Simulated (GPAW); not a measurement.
# S K ELNES/XANES of NaYS2 (R-3m) from DFT

What does one-electron theory with a core hole give for the S K edge of NaYS2 (R-3m)?

Program: GPAW 26.7.0. Level of theory: X-ray absorption from dipole matrix elements to empty bands, plane-wave PAW LDA. Results are calculated unless marked as measured.

## Step 1: Set-up

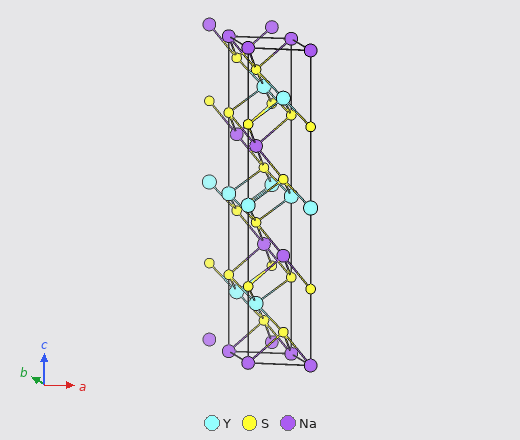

The cell as given, slightly off an axis (yttrium teal, sulfur yellow, sodium purple). 1×2×1 cells are drawn. This picture shows the conventional cell, with its axes. Bonds to atoms that aren't drawn are left out. Some periodic images of atoms are drawn too.

Structure file:

```cif
data_structure
_symmetry_space_group_name_H-M 'R-3m:H'
_symmetry_Int_Tables_number 166
_cell_length_a 3.9604
_cell_length_b 3.9604
_cell_length_c 19.8670
_cell_angle_alpha 90.000
_cell_angle_beta 90.000
_cell_angle_gamma 120.000
_cell_volume 269.86
loop_
_atom_site_label
_atom_site_type_symbol
_atom_site_symmetry_multiplicity
_atom_site_Wyckoff_symbol
_atom_site_fract_x
_atom_site_fract_y
_atom_site_fract_z
_atom_site_occupancy
Y1 Y 3 b 0.33333 0.66667 0.16667 1
S1 S 6 c 0.66667 0.33333 0.09073 1
Na1 Na 3 a 0.00000 0.00000 0.00000 1
```

## Step 2: The field without a hole

A plain self-consistent run shows whether there is a gap, which decides the set-up of the core-hole run.

scf.py reads:

```python
import numpy as np
from ase import Atoms
from ase.parallel import parprint, paropen
from gpaw import GPAW, PW, FermiDirac, Mixer, MixerDif, setup_paths
from gpaw.test import gen
setup_paths.insert(0, '.')
gen('S', name='nch1s', xcname='LDA', corehole=(1, 0, 0), write_xml=True)
from gpaw.mpi import world
world.barrier()

atoms = Atoms('YS2Na',
    cell=[[1.9802, 1.143269, 6.62233333],
     [-1.9802, 1.143269, 6.62233333],
     [0, -2.28653801, 6.62233333]],
    scaled_positions=[[0.5, 0.5, 0.5],
     [0.7574, 0.7574, 0.7574],
     [0.2426, 0.2426, 0.2426],
     [0, 0, 0]],
    pbc=True)
atoms.calc = calc = GPAW(legacy_gpaw=True, mode=PW(500), xc='LDA', setups={1: 'nch1s'},
    kpts={'size': (7, 7, 7), 'gamma': True}, occupations=FermiDirac(0.05),
    charge=0, mixer=Mixer(0.1, 5, 50), maxiter=150,
    convergence={'density': 0.0001}, txt='scf.txt')
energy = atoms.get_potential_energy() + calc.get_reference_energy()
ef = calc.get_fermi_level()
out = dict(energy=energy, fermi=ef, forces=atoms.get_forces().tolist())
parprint(f'all-electron energy {energy:.4f} eV, Fermi level {ef:.4f} eV')
ev = np.array([[calc.get_eigenvalues(k, s) for k in range(len(calc.get_ibz_k_points()))] for s in range(calc.get_number_of_spins())])
out['homo'], out['lumo'], out['counts'] = ev[ev < ef].max(), ev[ev > ef].min(), sorted(set((ev < ef).sum((0, 2)).tolist()))
out['filled'] = (ev[:, 0] < ef).sum(1).tolist()
import json
with paropen('out.json', 'w') as f:
    json.dump(out, f)
```

Started as:

```console
$ OMP_NUM_THREADS=1 mpirun -n 4 gpaw python scf.py
```

Numbers of over 12 decimals in the logs are rounded to 6 here.

Output:

```text
Input parameters:
  convergence: {density: 0.0001}
  kpts: {gamma: True,
         size: (7, 7, 7)}
  maxiter: 150
  mixer: {backend: pulay,
          beta: 0.1,
          method: separate,
          nmaxold: 5,
          weight: 50}
  mode: {ecut: 500.0,
         name: pw}
  occupations: {fixmagmom: False,
                name: fermi-dirac,
                width: 0.05}
  setups: {1: nch1s}

Initialize ...

[... PAW data sets ...]

Reference energy: -118035.762854  # eV

Spin-paired calculation

[... convergence settings ...]
Symmetries present (total): 2
  [... symmetry matrices ...]

343 k-points: 7 x 7 x 7 Monkhorst-Pack grid
100 k-points in the irreducible part of the Brillouin zone
       k-points in crystal coordinates                weights
   0:     0.00000000    0.00000000    0.00000000          1/343
   1:     0.00000000    0.00000000    0.14285714          2/343
   2:     0.00000000    0.00000000    0.28571429          2/343
   3:     0.00000000    0.00000000    0.42857143          2/343
   4:     0.14285714   -0.14285714    0.00000000          2/343
   5:     0.14285714   -0.14285714    0.14285714          4/343
   6:     0.14285714   -0.14285714    0.28571429          4/343
   7:     0.14285714   -0.14285714    0.42857143          4/343
   8:     0.14285714    0.00000000   -0.42857143          4/343
   9:     0.14285714    0.00000000   -0.28571429          4/343
          ...
  99:     0.42857143    0.42857143    0.42857143          2/343

Wave functions: Plane wave expansion
  Cutoff energy: 500.000 eV
  Number of coefficients (min, max): 2270, 2298
  Pulay-stress correction: 0.000000 eV/Ang^3 (de/decut=0.000000)
  Using FFTW library
  Wavefunction extrapolation:
    Improved wavefunction reuse through dual PAW basis

Occupation numbers: Fermi-Dirac:
  width: 0.0500  # eV

Eigensolver
   Davidson(niter=2)

Densities:
  Coarse grid: 40*40*40 grid
  Fine grid: 80*80*80 grid
  Total Charge: 0.000000

Density mixing:
  Method: separate
  Backend: pulay
  Linear mixing parameter: 0.1
  old densities: 5
  Width of damping distribution: 1.1
  Damping of long wavelength oscillations: 50

[... Hamiltonian set-up ...]
Number of atoms: 4
Number of atomic orbitals: 28
Number of bands in calculation: 22
Number of valence electrons: 30
Bands to converge: occupied

... initialized

Initializing position-dependent things.

Density initialized from atomic densities
Creating initial wave functions:
  22 bands from LCAO basis set

       S

       Y

       S

       Na

Atomic positions and initial magnetic moments

Positions:
   0 Y      0.000000   -0.000000    9.933500    ( 0.0000,  0.0000,  0.0000)
   1 S      0.000000   -0.000000   15.047266    ( 0.0000,  0.0000,  0.0000)
   2 S     -0.000000   -0.000000    4.819734    ( 0.0000,  0.0000,  0.0000)
   3 Na     0.000000    0.000000    0.000000    ( 0.0000,  0.0000,  0.0000)

Unit cell:
           periodic     x           y           z      points  spacing
  1. axis:    yes    1.980200    1.143269    6.622333    40     0.0845
  2. axis:    yes   -1.980200    1.143269    6.622333    40     0.0845
  3. axis:    yes    0.000000   -2.286538    6.622333    40     0.0845

  Lengths:   7.005966   7.005966   7.005966
  Angles:   32.836241  32.836241  32.836241

Effective grid spacing dv^(1/3) = 0.1120

iter:   1   -24.418479
iter:   2   -24.127223   -1.73  -1.12
iter:   3   -23.726015   -1.57  -1.20
iter:   4   -23.717612   -2.64  -1.50
iter:   5   -23.726610c  -2.25  -1.58
iter:   6   -23.715425c  -3.05  -2.14
iter:   7   -23.712983c  -4.00  -2.44
iter:   8   -23.712195c  -4.39  -2.70
iter:   9   -23.712156c  -4.56  -3.04
iter:  10   -23.712009c  -4.97  -3.08
iter:  11   -23.712010c  -6.07  -3.75
iter:  12   -23.712009c  -6.86  -3.84
iter:  13   -23.712008c  -7.22  -4.07c
iter:  14   -23.712008c  -8.16c -4.29c

Converged after 14 iterations.

Dipole moment: (0.000000, 0.000000, -0.000000) |e|*Ang

Energy contributions relative to reference atoms: (reference = -118035.762854)

Kinetic:        +17.027886
Potential:      -18.724133
External:        +0.000000
XC:             -21.860410
Entropy (-ST):   -0.000000
Local:           -0.155351
SIC:             +0.000000
--------------------------
Free energy:    -23.712008
Extrapolated:   -23.712008

Showing only first 2 kpts
 Kpt  Band  Eigenvalues  Occupancy
  0    13      3.46782    2.00000
  0    14      3.46782    2.00000
  0    15      6.82455    0.00000
  0    16      6.82455    0.00000

  1    13      3.23066    2.00000
  1    14      3.35129    2.00000
  1    15      6.67439    0.00000
  1    16      7.22878    0.00000

Fermi level: 4.47664

Gap: 2.158 eV
Transition (v -> c):
  (s=0, k=0, n=14, [0.00, 0.00, 0.00]) -> (s=0, k=95, n=15, [0.43, 0.43, -0.14])
Direct/indirect transitions are different
Direct gap: 2.968 eV
Transition at: (s=0, k=95, n=14, [0.43, 0.43, -0.14])

Forces in eV/Ang:
  0 Y     0.00000    0.00000    0.00000
  1 S     0.00000   -0.00000    0.20339
  2 S     0.00000    0.00000   -0.20339
  3 Na    0.00000   -0.00000    0.00000
Scalar-relativistic atomic LDA calculation for S (Sulfur, Z=16)
Core hole in 1s state (1s occupation: 2.0)
450 radial gridpoints.
|------------------------------------------------|
|------------------------------------------------|
[... the atom generator's iteration count ...]

Energy contributions:
-------------------------
Kinetic:     +398.923399
XC:           -24.210329
Potential:   -772.509196
-------------------------
Total:       -397.796126

state      eigenvalue         ekin         rmax
-----------------------------------------------
1s^2.0 :   -88.078630   121.519046        0.063
2s^2.0 :    -7.745453    18.438857        0.389
2p^6.0 :    -5.751715    17.606302        0.325
3s^2.0 :    -0.634959     2.788351        1.406
3p^4.0 :    -0.261139     1.948270        1.598
-----------------------------------------------
(units: Bohr and Hartree)

Generating PAW setup
Kinetic energy of the core from tauc = 386.637961197899
Cutoffs:
rc(s)=1.840
rc(p)=1.850
rc(d)=1.700
rc(vbar)=1.720
rc(comp)=1.430
rc(nct)=1.850

Kinetic energy of the core states: 385.553617
Charge: 0.0
Core electrons: 10.0
Valence electrons: 6.0
Pseudo-core charge: 0.059824
Shape function alpha=4.890
Pseudo-electron charge 6.430847
state    eigenvalue         norm
--------------------------------
3s(2) :    -0.634959     1.191395
*s    :     0.365041
3p(4) :    -0.261139     0.997058
*p    :     0.738861
*d    :     0.000000
--------------------------------

Diagonalizing with gridspacing h=0.050

state   all-electron     PAW
-------------------------------
3s:      -0.634959    -0.635587
3p:      -0.261139    -0.261554
*d:                    0.043150
*f:                    0.074695
-------------------------------
all-electron energy -118059.4749 eV, Fermi level 4.4766 eV
```

Wall time 41 s (4 MPI ranks of Intel Xeon 6975P-C (Granite Rapids), shared host); peak memory 0.3 GiB.

The mesh shows a gap of 2.16 eV, so the hole is first treated in a charged cell, without the excited electron.

## Step 3: Spectrum without a core hole, S atom 2

Without a hole the spectrum is the empty density of states of the right symmetry on the absorber, weighted by matrix elements. It needs only the small cell and serves as the baseline. The data set with a hole of occupation 0 only carries the core orbital.

The absorber has 3 Y at 2.74 Å and 3 Na at 2.91 Å (distorted octahedral, site symmetry 3m).

xas.py reads:

```python
import numpy as np
from ase import Atoms
from ase.parallel import parprint, paropen
from gpaw import GPAW, PW, FermiDirac, Mixer, MixerDif, setup_paths
from gpaw.test import gen
setup_paths.insert(0, '.')
gen('S', name='nch1s', xcname='LDA', corehole=(1, 0, 0), write_xml=True)
from gpaw.mpi import world
world.barrier()

atoms = Atoms('YS2Na',
    cell=[[1.9802, 1.143269, 6.62233333],
     [-1.9802, 1.143269, 6.62233333],
     [0, -2.28653801, 6.62233333]],
    scaled_positions=[[0.5, 0.5, 0.5],
     [0.7574, 0.7574, 0.7574],
     [0.2426, 0.2426, 0.2426],
     [0, 0, 0]],
    pbc=True)
atoms.calc = calc = GPAW(legacy_gpaw=True, mode=PW(500), xc='LDA', setups={1: 'nch1s'},
    kpts={'size': (7, 7, 7), 'gamma': True}, occupations=FermiDirac(0.02),
    charge=0, mixer=Mixer(0.1, 5, 50), maxiter=150,
    convergence={'density': 0.0001}, txt='scf.txt')
energy = atoms.get_potential_energy() + calc.get_reference_energy()
ef = calc.get_fermi_level()
out = dict(energy=energy, fermi=ef, forces=atoms.get_forces().tolist())
parprint(f'all-electron energy {energy:.4f} eV, Fermi level {ef:.4f} eV')
ev = np.array([[calc.get_eigenvalues(k, s) for k in range(len(calc.get_ibz_k_points()))] for s in range(calc.get_number_of_spins())])
out['homo'], out['lumo'], out['counts'] = ev[ev < ef].max(), ev[ev > ef].min(), sorted(set((ev < ef).sum((0, 2)).tolist()))
out['filled'] = (ev[:, 0] < ef).sum(1).tolist()

from ase.units import Ha
from gpaw.xas import dipole_matrix_elements
nb = int(calc.get_number_of_electrons() / 2) + 62
top, nb = nb, nb + 8 + nb // 12
nscf = calc.fixed_density(kpts={'size': (4, 4, 4), 'gamma': True}, nbands=nb,
    convergence={'bands': top, 'eigenstates': 1e-5}, maxiter=60, txt='nscf.txt')
cell = atoms.cell.array
ops = [cell.T @ U.T @ np.linalg.inv(cell.T) for U in nscf.wfs.kd.symmetry.op_scc]
filled = [15]  # bands filled in the ground state, by spin
E = np.arange(-25, 34, 0.1)
fwhm = np.interp(E, [4, 25], [0.9, 3.5])
Y, X, zero, highest = 0, 0, 1e9, 1e9
for spin in range(nscf.get_number_of_spins()):
    wfs = nscf.wfs
    A = dipole_matrix_elements(wfs.setups[1])
    eps = np.zeros((wfs.kd.nibzkpts, nb))
    d = np.zeros((3, A.shape[1], wfs.kd.nibzkpts, nb), complex)
    for kpt in wfs.kpt_u:
        if kpt.s == spin and 1 in kpt.P_ani:
            eps[kpt.k] = kpt.eps_n * Ha
            d[:, :, kpt.k] = (kpt.weight * wfs.nspins / 2) ** 0.5 * np.inner(A, kpt.P_ani[1])
    world.sum(eps)
    world.sum(d)
    T = np.einsum('amkn,bmkn->abkn', d, d.conj()).real
    T = sum(np.einsum('ai,ijkn,bj->abkn', R, T, R) for R in ops) / len(ops)
    empty = np.ones_like(eps, bool) & (np.arange(nb) >= filled[spin])
    zero, highest = min(zero, eps[empty].min()), min(highest, eps[:, top - 1].min())
    lines = [(eps, T, empty)] if spin == 0 else lines + [(eps, T, empty)]
for eps, T, empty in lines:
    f = np.einsum('aakn->akn', T).reshape(3, -1)
    x = eps.ravel() - zero
    w = np.interp(x, E, fwhm) / 2.35482
    g = np.exp(-0.5 * ((E[:, None] - x) / w) ** 2) / (w * (2 * np.pi) ** 0.5)
    Y = Y + (f * empty.ravel()) @ g.T
    X = X + (f * ~empty.ravel()) @ g.T
out.update(E=E.round(2).tolist(), xas=Y.tolist(), xes=X.tolist(), zero=zero, valid=highest - zero, nk=len(eps), nb=nb)
for i in range(0, len(E), 10):
    parprint(f'{E[i]:7.2f}', *(f'{v:10.3e}' for v in Y[:, i]))
import json
with paropen('out.json', 'w') as f:
    json.dump(out, f)
```

Started as:

```console
$ OMP_NUM_THREADS=1 mpirun -n 4 gpaw python xas.py
```

Output:

```text
Input parameters:
  convergence: {density: 0.0001}
  kpts: {gamma: True,
         size: (7, 7, 7)}
  maxiter: 150
  mixer: {backend: pulay,
          beta: 0.1,
          method: separate,
          nmaxold: 5,
          weight: 50}
  mode: {ecut: 500.0,
         name: pw}
  occupations: {fixmagmom: False,
                name: fermi-dirac,
                width: 0.02}
  setups: {1: nch1s}

Initialize ...

[...]
*p    :     0.738861
*d    :     0.000000
--------------------------------

Diagonalizing with gridspacing h=0.050

state   all-electron     PAW
-------------------------------
3s:      -0.634959    -0.635587
3p:      -0.261139    -0.261554
*d:                    0.043150
*f:                    0.074695
-------------------------------
all-electron energy -118059.4749 eV, Fermi level 4.1772 eV
[...]
32.00  2.152e-06  2.152e-06  2.195e-06
  33.00  2.266e-06  2.266e-06  2.437e-06
[key lines of the parts left out:]
Converged after 14 iterations.
Dipole moment: (0.000000, 0.000000, -0.000000) |e|*Ang
Free energy:    -23.712008
Fermi level: 4.17715
```

It took 59 s on 4 MPI ranks; peak memory 0.39 GiB.

The S K spectrum, S atom 2, no core hole (energy from the lowest empty level; intensity scaled to a mean of 1 over the first 20 eV; polarised curves are means over the symmetry-equivalent atoms):

```
E (eV)  isotropic  ε ⊥ c  ε ∥ c
  -2.0       0.00   0.00   0.00
  -0.5       0.02   0.00   0.05
   1.0       0.38   0.29   0.56
   2.5       0.65   0.63   0.69
   4.0       1.34   1.67   0.68
   5.5       1.33   1.06   1.85
   7.0       1.92   2.02   1.71
   8.5       1.37   1.50   1.09
  10.0       0.77   0.78   0.75
  11.5       0.89   0.93   0.79
  13.0       1.16   1.10   1.26
  14.5       0.80   0.60   1.19
  16.0       0.91   0.91   0.91
  17.5       0.94   1.06   0.69
  19.0       0.80   0.83   0.73
  20.5       0.85   0.80   0.96
  22.0       0.78   0.78   0.79
  23.5       0.67   0.68   0.65
  25.0       0.80   0.76   0.86
  26.5       1.14   1.13   1.16
  28.0       1.27   1.35   1.11
  29.5       1.02   1.10   0.86
  31.0       0.75   0.77   0.71
```

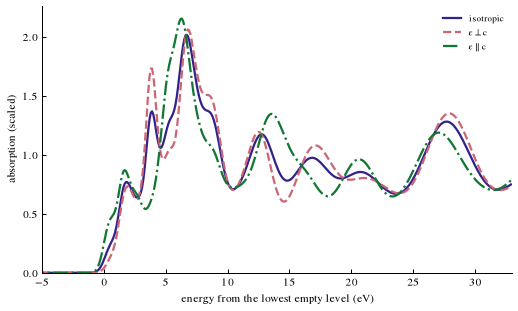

The S K edge, S atom 2, no core hole: main maxima at 3.9, 6.7 and 12.8 eV.

Main maxima below 24 eV (height): 1.8 eV (0.77), 3.9 eV (1.37), 6.7 eV (2.02), 12.8 eV (1.17), 16.8 eV (0.97) and 20.7 eV (0.85). A K edge sees empty p states; the first features are S p mixed into the empty d states of the Y neighbours, and the broad ones above probably into the cations' higher empty bands.

The same matrix elements for filled bands give the S K emission of S atom 2 (ground-state approximation; energy from the lowest empty level, largest value 1):

```
E (eV)  emission
 -24.0      0.00
 -22.5      0.00
 -21.0      0.00
 -19.5      0.00
 -18.0      0.00
 -16.5      0.00
 -15.0      0.00
 -13.5      0.00
 -12.0      0.00
 -10.5      0.00
  -9.0      0.00
  -7.5      0.00
  -6.0      0.02
  -4.5      0.59
  -3.0      0.84
  -1.5      0.03
   0.0      0.00
   1.5      0.00
   3.0      0.00
```

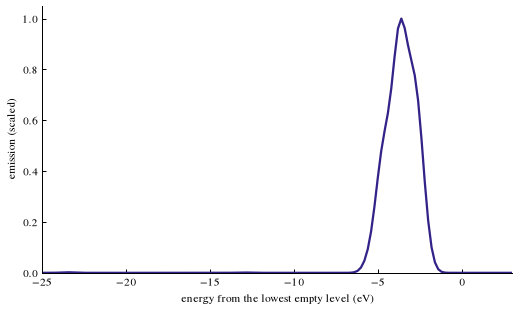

X-ray emission from the filled bands.

Emission maxima: -3.6 eV (1.00).

## Step 4: Supercell without a hole, the energy reference

The photon energy needs a difference of total energies, so the cell and mesh of the coming hole run are first run without a hole.

scf.py: that of step 2 with these lines changed.

```diff
@@ -10,13 +10,21 @@
 
-atoms = Atoms('YS2Na',
-    cell=[[1.9802, 1.143269, 6.62233333],
-     [-1.9802, 1.143269, 6.62233333],
-     [0, -2.28653801, 6.62233333]],
-    scaled_positions=[[0.5, 0.5, 0.5],
-     [0.7574, 0.7574, 0.7574],
-     [0.2426, 0.2426, 0.2426],
-     [0, 0, 0]],
+atoms = Atoms('Y3S6Na3',
+    cell=[[0, 6.85961402, 0],
+     [5.9406, 3.42980701, 0],
+     [-1.9802, -1.143269, -6.62233333]],
+    scaled_positions=[[0, 0.5, 0.5],
+     [0.33333333, 0.83333333, 0.5],
+     [0.66666667, 0.16666667, 0.5],
+     [0, 0.2426, 0.7278],
+     [0.33333333, 0.57593333, 0.7278],
+     [0.66666667, 0.90926667, 0.7278],
+     [0, 0.7574, 0.2722],
+     [0.33333333, 0.09073333, 0.2722],
+     [0.66666667, 0.42406667, 0.2722],
+     [0, 0, 0],
+     [0.33333333, 0.33333333, 0],
+     [0.66666667, 0.66666667, 0]],
     pbc=True)
-atoms.calc = calc = GPAW(legacy_gpaw=True, mode=PW(500), xc='LDA', setups={1: 'nch1s'},
-    kpts={'size': (7, 7, 7), 'gamma': True}, occupations=FermiDirac(0.05),
+atoms.calc = calc = GPAW(legacy_gpaw=True, mode=PW(500), xc='LDA', setups={3: 'nch1s'},
+    kpts={'size': (2, 2, 2), 'gamma': True}, occupations=FermiDirac(0.02),
     charge=0, mixer=Mixer(0.1, 5, 50), maxiter=150,
```

Started as:

```console
$ OMP_NUM_THREADS=1 mpirun -n 4 gpaw python scf.py
```

Output:

```text
Input parameters:
  convergence: {density: 0.0001}
  kpts: {gamma: True,
         size: (2, 2, 2)}
  maxiter: 150
  mixer: {backend: pulay,
          beta: 0.1,
          method: separate,
          nmaxold: 5,
          weight: 50}
  mode: {ecut: 500.0,
         name: pw}
  occupations: {fixmagmom: False,
                name: fermi-dirac,
                width: 0.02}
  setups: {3: nch1s}

Initialize ...

[...]
3s(2) :    -0.634959     1.191395
*s    :     0.365041
3p(4) :    -0.261139     0.997058
*p    :     0.738861
*d    :     0.000000
--------------------------------

Diagonalizing with gridspacing h=0.050

state   all-electron     PAW
-------------------------------
3s:      -0.634959    -0.635587
3p:      -0.261139    -0.261554
*d:                    0.043150
*f:                    0.074695
-------------------------------
all-electron energy -354178.3733 eV, Fermi level 4.1521 eV
[key lines of the parts left out:]
Converged after 15 iterations.
Dipole moment: (0.000000, 0.000000, 0.000000) |e|*Ang
Free energy:    -71.084771
Fermi level: 4.15209
```

The job ended after 17 s (4 MPI ranks; peak memory 0.33 GiB; 66 s of CPU time).

Reference energy: -354178.373 eV with the cores included.

(Continued in part 2 of 3.)

[Banner, clock and machine lines of the logs are left out without a mark of their own.]

[Logs are printed without paths, hosts, clocks, repeated set-up lines and the standing remarks that a program may print on its own settings, such as how far it seeks lower states.]

[Hosts, paths, dates, database ids (printed as entryN), source tags and the programs' standing remarks are cut or masked in the printed files.]

[Lists of maxima count a maximum above −3 eV only where it reaches 4 % of the highest in the window and stands out from its surroundings by 2 % of it (1.5 % where it reaches 55 %); shoulders and weaker maxima are passed over, and of the rest the first, up to two pre-edge ones and the few strongest are named.]
